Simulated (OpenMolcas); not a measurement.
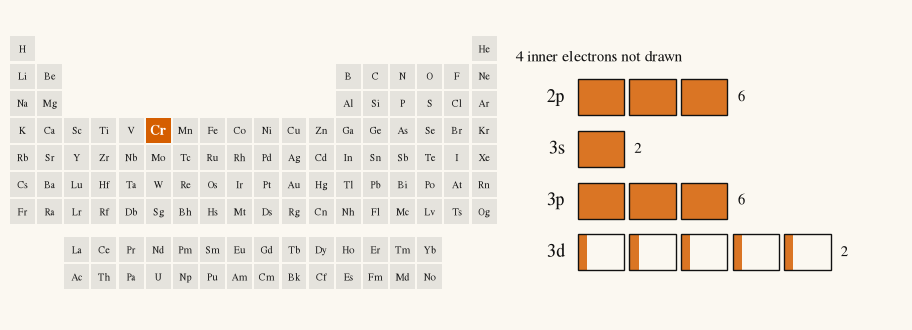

Fig. 1: Left, the place of chromium in the periodic table; right, the outer shells of the leading configuration of the lowest level: a box for each of the 2l + 1 orbitals, shaded by the share of the shell that is filled, with the electron count at the right.

# Multiconfigurational calculation for Cr⁴⁺

Cr⁴⁺, among 5 point charges of −2 e at 2.07 Å, trigonal bipyramid (D3h), axial distortion 1.11, whose field is part of the energies. Computed at this level: state-averaged SS-CASPT2, IPEA shift 0.25, imaginary shift 0.1 hartree, closed shells 3s 3p correlated, active space 2 electrons in the shell 3d, basis ANO-RCC-VTZP, DKH2 scalar Hamiltonian, spin-orbit coupling by RASSI with atomic mean-field integrals (OpenMolcas).

### Input file
```
&GATEWAY
Coord
1

Cr 0.0 0.0 0.0
Basis=ANO-RCC-VTZP
Group=NoSym
NoMove
AngMom=0.0 0.0 0.0
AMFI
XField
5 Angstrom 0
2.070000 0.000000 0.000000 -2.000000
-1.035000 1.792673 0.000000 -2.000000
-1.035000 -1.792673 0.000000 -2.000000
0.000000 0.000000 2.297700 -2.000000
0.000000 0.000000 -2.297700 -2.000000
&SEWARD
&RASSCF
FileOrb=start.orb
Symmetry=1
Spin=3
nActEl=2 0 0
Inactive=9
Ras2=5
CIRoot=10 10 1
SDav=10
CIMx=300
Iter=120 100
PrWF=0.3
OrbListing=Nothing
MaxOrb=0
>>> COPY $Project.JobIph JOB001
&RASSCF
FileOrb=start.orb
Symmetry=1
Spin=1
nActEl=2 0 0
Inactive=9
Ras2=5
CIRoot=15 15 1
SDav=15
CIMx=300
Iter=120 100
PrWF=0.3
OrbListing=Nothing
MaxOrb=0
>>> COPY $Project.JobIph JOB002
&RASSI
NrOfJobIphs=2 10 15
1 2 3 4 5 6 7 8 9 10
1 2 3 4 5 6 7 8 9 10 11 12 13 14 15
IphNames
JOB001
JOB002
EJob
SpinOrbit
DIPRint=1.0
SOCoupling=1000.0
Subsets=2
Property=9
'ANGMOM' 1 'ANGMOM' 2 'ANGMOM' 3 'MLTPL  1' 1 'MLTPL  1' 2 'MLTPL  1' 3
'AMFI' 1 'AMFI' 2 'AMFI' 3
SOProperty=3
'ANGMOM' 1 'ANGMOM' 2 'ANGMOM' 3
>>> COPY JOB001 $Project.JobIph
&CASPT2
Multistate=10 1 2 3 4 5 6 7 8 9 10
NoMult
Frozen=5
IPEA=0.25
Imaginary=0.1
MaxIter=60
WThr=0.0 0.3 0.05
PrWF=0.5
NoMix
>>> COPY JOB002 $Project.JobIph
&CASPT2
Multistate=15 1 2 3 4 5 6 7 8 9 10 11 12 13 14 15
NoMult
Frozen=5
IPEA=0.25
Imaginary=0.1
MaxIter=60
WThr=0.0 0.3 0.05
PrWF=0.5
NoMix
```

The file start.orb holds starting orbitals from an earlier step. A driver script formed the levels outside the program, from RASSI's spin-orbit matrix and the CASPT2 energies (for multi-state variants, the effective Hamiltonian), averaged over the components of each term or state. The log and the time are those of the CASPT2 step.

Hardware: 1 thread of Arm Neoverse N1, 24 GiB of memory available, shared host.

Command:
```bash
OMP_NUM_THREADS=1 MOLCAS_MEM=1689 MOLCAS_PROJECT=a pymolcas a.inp > a.log  # once for each step of the input, in one work folder
```

### Output (extracts)
```
--- CASPT2 ---
Orbital specifications:
      -----------------------

      Symmetry species                           1
                                                 a
      Frozen orbitals                            5
      Inactive orbitals                          4
      Active orbitals                            5
      Secondary orbitals                        45
      Deleted orbitals                           0
      Number of basis functions                 59
Type of calculation                        SS-CASPT2
      Fock operator                              state-specific
      IPEA shift                                 0.25
      Real shift                                 0.00
      Imaginary shift                            0.10
      The input orbitals will be transformed to quasi-canonical
Reference energy:       -1055.8317266931
      E2 (Non-variational):      -0.3006995029
      Shift correction:          -0.0000625774
      E2 (Variational):          -0.3007620802
      Total energy:           -1056.1324887734
      Residual norm:              0.0000001645
      Reference weight:           0.96156
      Contributions to the CASPT2 correlation energy
      Active & Virtual Only:         -0.0055705576
      One Inactive Excited:          -0.1104174992
      Two Inactive Excited:          -0.1847114461
Reference energy:       -1055.8290498132
      E2 (Non-variational):      -0.3025423822
      Shift correction:          -0.0000644909
      E2 (Variational):          -0.3026068731
      Total energy:           -1056.1316566863
      Residual norm:              0.0000002874
      Reference weight:           0.96097
      Contributions to the CASPT2 correlation energy
      Active & Virtual Only:         -0.0057143329
      One Inactive Excited:          -0.1113125117
      Two Inactive Excited:          -0.1855155377
::    CASPT2 Root  1     Total energy:  -1056.13248877
::    CASPT2 Root  2     Total energy:  -1056.13165669
::    CASPT2 Root  3     Total energy:  -1056.13164886
::    CASPT2 Root  4     Total energy:  -1056.13024451
::    CASPT2 Root  5     Total energy:  -1056.13024447
::    CASPT2 Root  6     Total energy:  -1056.12025580
::    CASPT2 Root  7     Total energy:  -1056.11982703
::    CASPT2 Root  8     Total energy:  -1056.05585629
::    CASPT2 Root  9     Total energy:  -1056.05585639
::    CASPT2 Root 10     Total energy:  -1056.05432788
--- CASPT2 ---
Orbital specifications:
      -----------------------

      Symmetry species                           1
                                                 a
      Frozen orbitals                            5
      Inactive orbitals                          4
      Active orbitals                            5
      Secondary orbitals                        45
      Deleted orbitals                           0
      Number of basis functions                 59
Type of calculation                        SS-CASPT2
      Fock operator                              state-specific
      IPEA shift                                 0.25
      Real shift                                 0.00
      Imaginary shift                            0.10
      The input orbitals will be transformed to quasi-canonical
Reference energy:       -1055.7564634636
      E2 (Non-variational):      -0.3161294238
      Shift correction:          -0.0000733114
      E2 (Variational):          -0.3162027352
      Total energy:           -1056.0726661988
      Residual norm:              0.0000002286
      Reference weight:           0.95793
      Contributions to the CASPT2 correlation energy
      Active & Virtual Only:         -0.0137610231
      One Inactive Excited:          -0.1091786179
      Two Inactive Excited:          -0.1931897828
Reference energy:       -1055.7564634628
      E2 (Non-variational):      -0.3161294256
      Shift correction:          -0.0000733104
      E2 (Variational):          -0.3162027360
      Total energy:           -1056.0726661988
      Residual norm:              0.0000002288
      Reference weight:           0.95793
      Contributions to the CASPT2 correlation energy
      Active & Virtual Only:         -0.0137610201
      One Inactive Excited:          -0.1091786146
      Two Inactive Excited:          -0.1931897909
::    CASPT2 Root  1     Total energy:  -1056.07266620
::    CASPT2 Root  2     Total energy:  -1056.07266620
::    CASPT2 Root  3     Total energy:  -1056.07153527
::    CASPT2 Root  4     Total energy:  -1056.07141300
::    CASPT2 Root  5     Total energy:  -1056.06906272
::    CASPT2 Root  6     Total energy:  -1056.03163548
::    CASPT2 Root  7     Total energy:  -1056.03161299
::    CASPT2 Root  8     Total energy:  -1056.03014247
::    CASPT2 Root  9     Total energy:  -1056.02993776
::    CASPT2 Root 10     Total energy:  -1056.02543839
::    CASPT2 Root 11     Total energy:  -1056.02543836
::    CASPT2 Root 12     Total energy:  -1056.02403602
::    CASPT2 Root 13     Total energy:  -1056.02325030
::    CASPT2 Root 14     Total energy:  -1056.02315886
::    CASPT2 Root 15     Total energy:  -1055.89232201
```

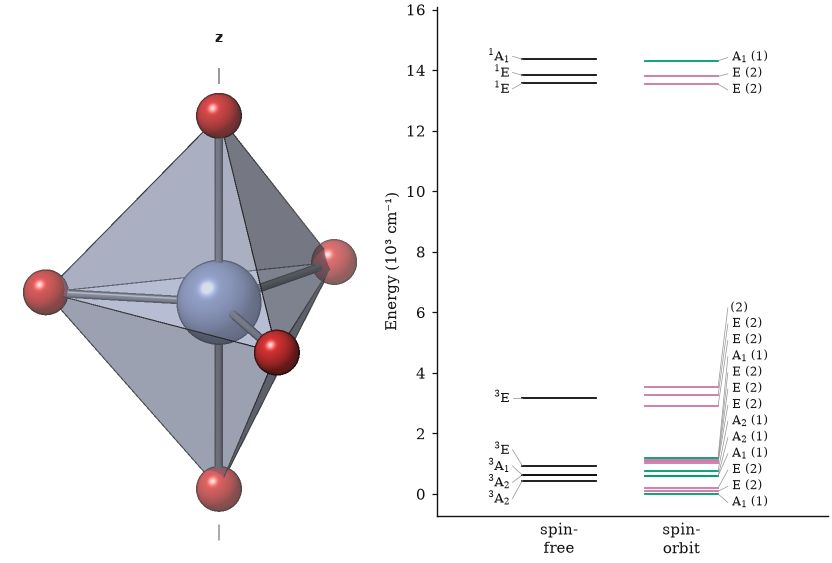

Fig. 2: Cr⁴⁺ (3d²) among 5 point charges of −2 e at 2.07 Å, arranged as: trigonal bipyramid (D3h), axial distortion 1.11, with its levels. Labels give the representation in O, Td, D4 or D3 as the site allows (double group for half-integer spin) where it could be assigned and, in brackets, the degeneracy; spin-free states, where drawn, share the zero of the spin-orbit levels. The ground level is A₁, non-degenerate, 100 % from states of spin multiplicity 3. The next level lies at 92 cm⁻¹ (E). The lowest spin-free state is ³A₂, from the free-ion F term; of the same spin there follow at 183 cm⁻¹ (³A₂), 184 cm⁻¹ (³A₁) and 493 cm⁻¹ (³E) above it.

### Key numbers

```tsv
quantity	value
outcome	converged
energy of the lowest spin-free term	−1056.13249 hartree
energy of the lowest spin-orbit level	−1056.13448 hartree
CASPT2 correlation energy	−0.3008 hartree
largest spread among components of a term	94.1 cm⁻¹
lowest reference weight	0.952
wall time	9.3 s
```

### Remarks

The components of ³E, which symmetry makes degenerate, are split by 94 cm⁻¹ in CASPT2. This is an artefact; the levels of such states rest on averages and are uncertain by about as much. To bear in mind: point charges lack covalency, field too small at true ligand charges.
